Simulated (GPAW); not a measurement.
## A GW run on Ga2O3 (R-3c) in GPAW, with inputs changed

Aim: change inputs of a GW run on Ga2O3 (R-3c) and see what moves.

Calculated with GPAW 26.7.0; PBE and many-body steps on it, plane waves.

### 1. Starting point

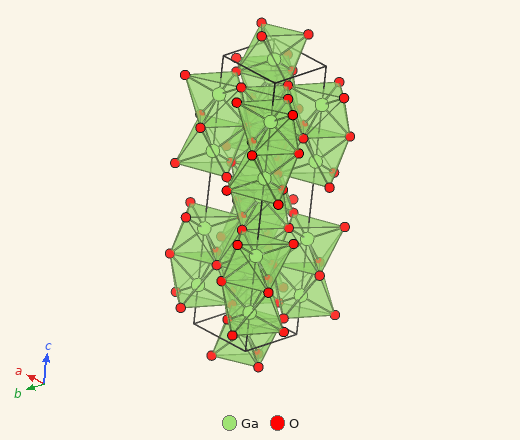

The cell as given, from a free direction (gallium green, oxygen red). This picture shows the conventional cell, with its axes. Some periodic images of atoms are drawn too.

As a file:

```
Ga O
1.0
     2.49870    1.44262    4.48355
    -2.49870    1.44262    4.48355
     0.00000   -2.88525    4.48355
Ga O
4 6
Direct
  0.85559 0.85559 0.85559
  0.64441 0.64441 0.64441
  0.14441 0.14441 0.14441
  0.35559 0.35559 0.35559
  0.75000 0.44683 0.05317
  0.44683 0.05317 0.75000
  0.05317 0.75000 0.44683
  0.25000 0.55317 0.94683
  0.94683 0.25000 0.55317
  0.55317 0.94683 0.25000
```

The cell and positions are those that the Materials Project relaxed with its own functionals (PBE, PBE+U or r2SCAN), kept fixed. This is not the form that Ga2O3 usually takes at ambient conditions.

### 2. Base

This step: GPAW 26.7.0; G0W0 on PBE, plane waves, PAW.

Now the one-shot GW correction: screening in the RPA, then the self-energy of the levels asked for.

run.py reads:

```python
import json
import numpy as np
from gpaw.mpi import world
from gpaw.response.g0w0 import G0W0

gw = G0W0('full.gpw',
    filename='gw',
    kpts=[0, 2],
    bands=(22, 26),
    ecut=80,
    nbands=157,
    integrate_gamma='WS',
    ppa=True)
gw.calculate()
res = {mode: {k: v for k, v in r.items() if k != 'sigma_eskwn'}
       for mode, r in gw.all_results.items()}

if world.rank == 0:
    with open('result.json', 'w') as f:
        json.dump(res, f, default=lambda x: x.tolist())
```

Run with:

```sh
> mpirun -n 4 gpaw python run.py
```

Numbers of over 12 decimals in the logs are rounded to 6 here.

What it wrote:

```text
Using integrator: PointIntegrator
FrequencyGridDescriptor(from 0.000+0.000j to 0.000+27.211j eV, 2 points)
Nonperiodic BCs:  [False False False]
Using integrator: PointIntegrator
FrequencyGridDescriptor(from 0.000+0.000j to 0.000+27.211j eV, 2 points)
Nonperiodic BCs:  [False False False]
  ___  _ _ _
 |   || | | |
 | | || | | |
 |__ ||_____|
 |___|

BZ k-points: Symmetries present (total): 6

  [... matrices ...]
64 k-points: 4 x 4 x 4 Monkhorst-Pack grid + [1/8,1/8,1/8]
14 k-points in the irreducible part of the Brillouin zone
       k-points in crystal coordinates                weights
   0:     0.00000000    0.00000000    0.00000000          1/64
   1:     0.25000000    0.00000000   -0.25000000          6/64
   2:     0.25000000    0.00000000    0.00000000          6/64
   3:     0.25000000    0.25000000   -0.25000000          6/64
   4:     0.25000000    0.25000000    0.00000000          6/64
   5:     0.25000000    0.25000000    0.25000000          2/64
   6:     0.50000000    0.00000000    0.00000000          3/64
   7:     0.50000000    0.00000000    0.25000000          6/64
   8:     0.50000000    0.25000000   -0.25000000          6/64
   9:     0.50000000    0.25000000    0.00000000          6/64
          ...
  13:     0.50000000    0.50000000    0.50000000          1/64

Distributing spins, k-points and bands (1 x 2 x 4) over 4 processes
Number of blocks: 1

Quasi particle states:
k-points (IBZ indices): [0, 2]
Band range: (22, 26)
  [... matrices ...]
Computational parameters:
Plane wave cut-off: 80 eV
Number of bands: 157
Coulomb cutoff: None
Broadening: 0.1 eV

fxc modes: GW
Kernel: RPA
Using Godby-Needs plasmon-pole approximation:
  Fitting energy: i*E0, E0 = 1.000 Hartree
Summing all q:

Calculating screened Coulomb potential
No Coulomb truncation
FrequencyGridDescriptor(from 0.000+0.000j to 0.000+27.211j eV, 2 points)
Removing empty qpoint cache files...

Calculating chi0 body with:
    Ground state adapter containing:
    Number of spins: 1
    Number of kpoints: 64
    Number of irreducible kpoints: 14
    Number of completely occupied states: 24
    Number of partially occupied states: 24
    Occupied states memory: 12.0 M / cpu

    Linear response parametrization:
    q_c: [0.0, 0.0, 0.0]
    Number of frequency points: 2
    Planewave cutoff: 80.0
    Number of bands: 157
    Number of planewaves: 169
    Broadening (eta): 1e-06
    comm.size: 4
    kncomm.size: 4
    blockcomm.size: 1

    Memory estimate of potentially large arrays:
        chi0_wGG: 0.871613 M / cpu
Integrating chi0 body.

Symmetries of q_c:
    Direct symmetries (Uq -> q): 6
    Indirect symmetries (TUq -> q): 0
In total 6 allowed symmetries.

  [... matrices ...]
14 groups of equivalent kpoints. 78.125% reduction.

Integral kind: response function
Integrating chi0 head and wings.

Symmetries of q_c:
    Direct symmetries (Uq -> q): 6
    Indirect symmetries (TUq -> q): 0
In total 6 allowed symmetries.

  [... matrices ...]
14 groups of equivalent kpoints. 78.125% reduction.

Integral kind: response function wings

Calculating chi0 body with:
    Ground state adapter containing:
    Number of spins: 1
    Number of kpoints: 64
    Number of irreducible kpoints: 14
    Number of completely occupied states: 24
    Number of partially occupied states: 24
    Occupied states memory: 12.0 M / cpu

    Linear response parametrization:
[... the further q-points ...]

Results:
f:      Occupation numbers
eps:     KS-eigenvalues [eV]
vxc:     KS vxc [eV]
exx:     Exact exchange [eV]
sigma:   Self-energies [eV]
dsigma:  Self-energy derivatives
Z:       Renormalization factors
qp:      QP-energies [eV]

k-point 0 (0): (0.000, 0.000, 0.000)                GW
band       f     eps     vxc     exx   sigma  dsigma       Z      qp
                                                                   GW
  22   1.000   5.442 -21.251 -26.508   4.687  -0.269   0.788   4.992
  23   1.000   5.442 -21.251 -26.508   4.687  -0.269   0.788   4.992
  24   0.000   8.469 -17.975 -13.546  -2.810  -0.186   0.843   9.834
  25   0.000  12.337 -18.840 -13.105  -3.211  -0.207   0.829  14.429

k-point 1 (2): (0.250, 0.000, 0.000)                GW
band       f     eps     vxc     exx   sigma  dsigma       Z      qp
                                                                   GW
  22   1.000   5.486 -21.256 -26.616   4.732  -0.269   0.788   4.992
  23   1.000   5.623 -21.507 -26.861   4.735  -0.269   0.788   5.136
  24   0.000  10.056 -19.209 -14.668  -2.650  -0.204   0.831  11.626
  25   0.000  12.167 -18.493 -12.868  -3.220  -0.203   0.831  14.167
```

Run time: 12 min. Hardware: 4 MPI ranks of AMD EPYC 7571, shared host; peak memory 2.1 GiB; 46 min of CPU time.

Numbers from this step:

| Quantity | Value |
| --- | --- |
| G0W0 gap on the points computed | 4.698 eV |
| least direct G0W0 gap on the computed points | 4.842 eV |
| Z at the valence top | 0.7880 |
| Z at the conduction bottom | 0.8433 |
| starting gap on the mesh | 2.845 eV |
| k of the valence top | 0.25, 0, 0 |
| k of the conduction bottom | 0, 0, 0 |

The gap on the mesh goes from 2.85 eV to 4.70 eV, a correction of +1.85 eV.

### 3. Treatment of q = 0

run.py, as its differences from that of step 2:

```diff
@@ -11,3 +11,3 @@
     nbands=157,
-    integrate_gamma='WS',
+    integrate_gamma='sphere',
     ppa=True)
```

Run with:

```sh
> mpirun -n 4 gpaw python run.py
```

What it wrote:

```text
Using integrator: PointIntegrator
FrequencyGridDescriptor(from 0.000+0.000j to 0.000+27.211j eV, 2 points)
Nonperiodic BCs:  [False False False]
Using integrator: PointIntegrator
FrequencyGridDescriptor(from 0.000+0.000j to 0.000+27.211j eV, 2 points)
Nonperiodic BCs:  [False False False]
  ___  _ _ _
 |   || | | |
 | | || | | |
 |__ ||_____|
 |___|

BZ k-points: Symmetries present (total): 6

  [... matrices ...]
64 k-points: 4 x 4 x 4 Monkhorst-Pack grid + [1/8,1/8,1/8]
14 k-points in the irreducible part of the Brillouin zone
       k-points in crystal coordinates                weights
   0:     0.00000000    0.00000000    0.00000000          1/64
   1:     0.25000000    0.00000000   -0.25000000          6/64
   2:     0.25000000    0.00000000    0.00000000          6/64
[...]
9:     0.50000000    0.25000000    0.00000000          6/64
          ...
  13:     0.50000000    0.50000000    0.50000000          1/64

Distributing spins, k-points and bands (1 x 2 x 4) over 4 processes
Number of blocks: 1

Quasi particle states:
k-points (IBZ indices): [0, 2]
Band range: (22, 26)
  [... matrices ...]
Computational parameters:
Plane wave cut-off: 80 eV
Number of bands: 157
Coulomb cutoff: None
Broadening: 0.1 eV

fxc modes: GW
Kernel: RPA
Using Godby-Needs plasmon-pole approximation:
  Fitting energy: i*E0, E0 = 1.000 Hartree
Summing all q:

Calculating screened Coulomb potential
No Coulomb truncation
FrequencyGridDescriptor(from 0.000+0.000j to 0.000+27.211j eV, 2 points)
Removing empty qpoint cache files...

Calculating chi0 body with:
    Ground state adapter containing:
    Number of spins: 1
    Number of kpoints: 64
    Number of irreducible kpoints: 14
    Number of completely occupied states: 24
    Number of partially occupied states: 24
[...]
Number of frequency points: 2
    Planewave cutoff: 80.0
    Number of bands: 157
    Number of planewaves: 169
    Broadening (eta): 1e-06
    comm.size: 4
    kncomm.size: 4
    blockcomm.size: 1

    Memory estimate of potentially large arrays:
        chi0_wGG: 0.871613 M / cpu
Integrating chi0 body.

Symmetries of q_c:
    Direct symmetries (Uq -> q): 6
    Indirect symmetries (TUq -> q): 0
In total 6 allowed symmetries.

  [... matrices ...]
14 groups of equivalent kpoints. 78.125% reduction.

Integral kind: response function
Integrating chi0 head and wings.

Symmetries of q_c:
    Direct symmetries (Uq -> q): 6
    Indirect symmetries (TUq -> q): 0
In total 6 allowed symmetries.

  [... matrices ...]
14 groups of equivalent kpoints. 78.125% reduction.

Integral kind: response function wings

Calculating chi0 body with:
    Ground state adapter containing:
    Number of spins: 1
    Number of kpoints: 64
    Number of irreducible kpoints: 14
    Number of completely occupied states: 24
    Number of partially occupied states: 24
    Occupied states memory: 12.0 M / cpu

    Linear response parametrization:
[... the further q-points ...]

Results:
f:      Occupation numbers
eps:     KS-eigenvalues [eV]
vxc:     KS vxc [eV]
exx:     Exact exchange [eV]
sigma:   Self-energies [eV]
dsigma:  Self-energy derivatives
Z:       Renormalization factors
qp:      QP-energies [eV]

k-point 0 (0): (0.000, 0.000, 0.000)                GW
band       f     eps     vxc     exx   sigma  dsigma       Z      qp
                                                                   GW
  22   1.000   5.442 -21.251 -26.508   4.587  -0.264   0.791   4.912
  23   1.000   5.442 -21.251 -26.508   4.587  -0.264   0.791   4.912
  24   0.000   8.469 -17.975 -13.546  -2.748  -0.182   0.846   9.892
[...]
k-point 1 (2): (0.250, 0.000, 0.000)                GW
band       f     eps     vxc     exx   sigma  dsigma       Z      qp
                                                                   GW
[...]
24   0.000  10.056 -19.209 -14.668  -2.560  -0.199   0.834  11.707
  25   0.000  12.167 -18.493 -12.868  -3.114  -0.198   0.835  14.264
```

It took 8.7 min on 4 MPI ranks; peak memory 2.1 GiB.

Numbers from this step:

```yaml
g0w0_gap_on_the_points_computed: 4.840 eV
least_direct_g0w0_gap_on_the_computed_points: 4.980 eV
z_at_the_valence_top: 0.7909
z_at_the_conduction_bottom: 0.8462
starting_gap_on_the_mesh: 2.845 eV
k_of_the_valence_top: 0.25, 0, 0
k_of_the_conduction_bottom: 0, 0, 0
```

Against G0W0 in GPAW (4×4×4 mesh, 157 bands, screening to 80 eV, Godby-Needs plasmon pole), the gap moves by +0.142 eV.

### 4. Correction for sheets without truncation

run.py, as its differences from that of step 3:

```diff
@@ -12,3 +12,4 @@
     integrate_gamma='sphere',
-    ppa=True)
+    ppa=True,
+    q0_correction=True)
 gw.calculate()
```

Run with:

```sh
> mpirun -n 4 gpaw python run.py
```

What it wrote:

```text
Using integrator: PointIntegrator
FrequencyGridDescriptor(from 0.000+0.000j to 0.000+27.211j eV, 2 points)
Nonperiodic BCs:  [False False False]
Using integrator: PointIntegrator
FrequencyGridDescriptor(from 0.000+0.000j to 0.000+27.211j eV, 2 points)
Nonperiodic BCs:  [False False False]

--- the script ended with ---
AssertionError
```

It took 16 s on 4 MPI ranks; peak memory 0.65 GiB.

The run stopped with an error after 16 s.

The fault put into this input: correction for sheets without truncation.

### 5. More bands than the file holds

run.py, as its differences from that of step 4:

```diff
@@ -10,6 +10,5 @@
     ecut=80,
-    nbands=157,
-    integrate_gamma='sphere',
-    ppa=True,
-    q0_correction=True)
+    nbands=501,
+    integrate_gamma='WS',
+    ppa=True)
 gw.calculate()
```

Run with:

```sh
> mpirun -n 4 gpaw python run.py
```

What it wrote:

```text
Using integrator: PointIntegrator
FrequencyGridDescriptor(from 0.000+0.000j to 0.000+27.211j eV, 2 points)
Nonperiodic BCs:  [False False False]
Using integrator: PointIntegrator
FrequencyGridDescriptor(from 0.000+0.000j to 0.000+27.211j eV, 2 points)
Nonperiodic BCs:  [False False False]
  ___  _ _ _
 |   || | | |
 | | || | | |
 |__ ||_____|
 |___|

BZ k-points: Symmetries present (total): 6

  [... matrices ...]
64 k-points: 4 x 4 x 4 Monkhorst-Pack grid + [1/8,1/8,1/8]
14 k-points in the irreducible part of the Brillouin zone
       k-points in crystal coordinates                weights
   0:     0.00000000    0.00000000    0.00000000          1/64
   1:     0.25000000    0.00000000   -0.25000000          6/64
   2:     0.25000000    0.00000000    0.00000000          6/64
[...]
9:     0.50000000    0.25000000    0.00000000          6/64
          ...
  13:     0.50000000    0.50000000    0.50000000          1/64

Distributing spins, k-points and bands (1 x 2 x 4) over 4 processes
Number of blocks: 1

Quasi particle states:
k-points (IBZ indices): [0, 2]
Band range: (22, 26)
  [... matrices ...]
Computational parameters:
Plane wave cut-off: 80 eV
Number of bands: 501
Coulomb cutoff: None
Broadening: 0.1 eV

fxc modes: GW
Kernel: RPA
Using Godby-Needs plasmon-pole approximation:
  Fitting energy: i*E0, E0 = 1.000 Hartree
Summing all q:

Calculating screened Coulomb potential
No Coulomb truncation
FrequencyGridDescriptor(from 0.000+0.000j to 0.000+27.211j eV, 2 points)
Removing empty qpoint cache files...

Calculating chi0 body with:
    Ground state adapter containing:
    Number of spins: 1
    Number of kpoints: 64
    Number of irreducible kpoints: 14
    Number of completely occupied states: 24
    Number of partially occupied states: 24
    Occupied states memory: 12.0 M / cpu

    Linear response parametrization:
    q_c: [0.0, 0.0, 0.0]
    Number of frequency points: 2
    Planewave cutoff: 80.0
    Number of bands: 501
    Number of planewaves: 169
    Broadening (eta): 1e-06
    comm.size: 4
    kncomm.size: 4
    blockcomm.size: 1

    Memory estimate of potentially large arrays:
        chi0_wGG: 0.871613 M / cpu
Integrating chi0 body.

Symmetries of q_c:
    Direct symmetries (Uq -> q): 6
    Indirect symmetries (TUq -> q): 0
In total 6 allowed symmetries.

  [... matrices ...]
14 groups of equivalent kpoints. 78.125% reduction.

Integral kind: response function

--- the script ended with ---
AssertionError: Increase GS-nbands or decrease chi0-nbands!
```

Elapsed: 17 s, on 4 MPI ranks; peak memory 1.1 GiB.

The run stopped with an error after 17 s.

The program's words: AssertionError: Increase GS-nbands or decrease chi0-nbands!

The fault put into this input: more bands than the file holds.

### 6. The runs together

Times are wall times on 4 MPI ranks of AMD EPYC 7571, shared host, good to a factor of about two.

```csv
run,mesh,bands,screening cutoff (eV),DFT gap (eV),gap on the mesh (eV),direct (eV),time
base,4×4×4,157,80,2.845,4.698,4.842,12 min
treatment of q = 0,4×4×4,157,80,2.845,4.840,4.980,8.7 min
```

### 7. Outcome

```
base               : 4.698 eV
treatment of q = 0 : 4.840 eV
known limits       : not at the basis limit; no spin-orbit coupling
```

**Reading.** Treatment of q = 0: +0.142 eV against base (keys changed: integrate_gamma). Bands and cutoff are finite, so the gap is not at the basis limit. The miss can reach some tenths of an eV and take either sign; the mesh is an error of its own. These stock PAW sets were not made for GW; the filled d or f shell of Ga lies in the frozen core, which bears on start and correction. In the G0W0 runs levels were corrected at 2 k points alone, so a gap called «on the mesh» is the least over those, and an edge elsewhere would be missed. The many-body steps are scalar-relativistic: spin-orbit coupling is not in them.

[Paths, hosts, dates, memory and timing lines, banners, echoed tables and standing remarks are left out of the program output.]

[Logs are printed without paths, hosts, clocks, repeated set-up lines and the standing remarks that a program may print on its own settings, such as how far it seeks lower states.]

[Runs of the session that timed out or met a known fault of the program may be left out.]

[Hosts, paths, dates, database ids (printed as entryN), source tags and the programs' standing remarks are cut or masked in the printed files.]
